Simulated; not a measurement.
# TaRu: how conduction electrons shift the NMR lines

TaRu (space group P4/mmm, No. 123). In a metal the field turns over some spins near the Fermi level, and their density at a nucleus adds to the field there. This was computed with PBE, by applying a field of 300 T to the spins on an 18 × 18 × 16 k-mesh and dividing the contact field by it.

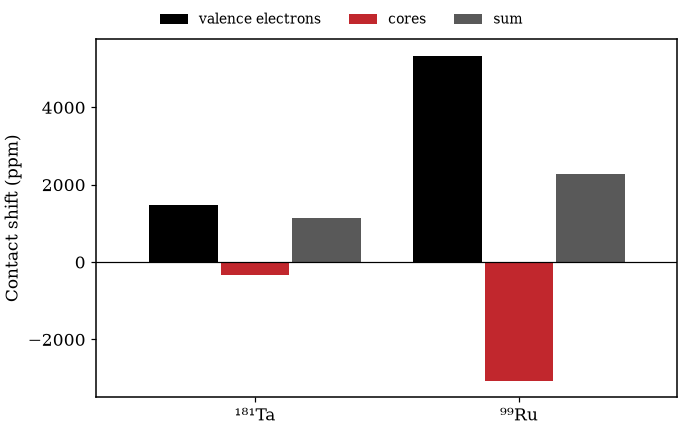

⁹⁹Ru has the largest shift, 2272 ppm (0.23 %). On Ru the polarised cores give a negative part, which takes back much of the positive one of the valence electrons, as is usual where d electrons carry the spin. The orbital shift, which can be large in transition metals, isn't computed here. With only a 6 × 6 × 6 mesh the shift of Ru comes to 1856 ppm; such shifts need dense meshes. Spin–orbit coupling is left out.

Wall times in the study that this comes from, which may hold more runs than are used here (PBE, spin-polarised, TaRu, 2 atoms, cutoff 420 eV), all on 4 threads of AMD EPYC 7B13 (Zen 3), shared host:

| run | k-mesh | wall time |
| --- | --- | --- |
| SCF, fields at the nuclei and DOS | 18×18×16 | 17 s |
| SCF and fields at the nuclei | 6×6×6 | 2.5 s |
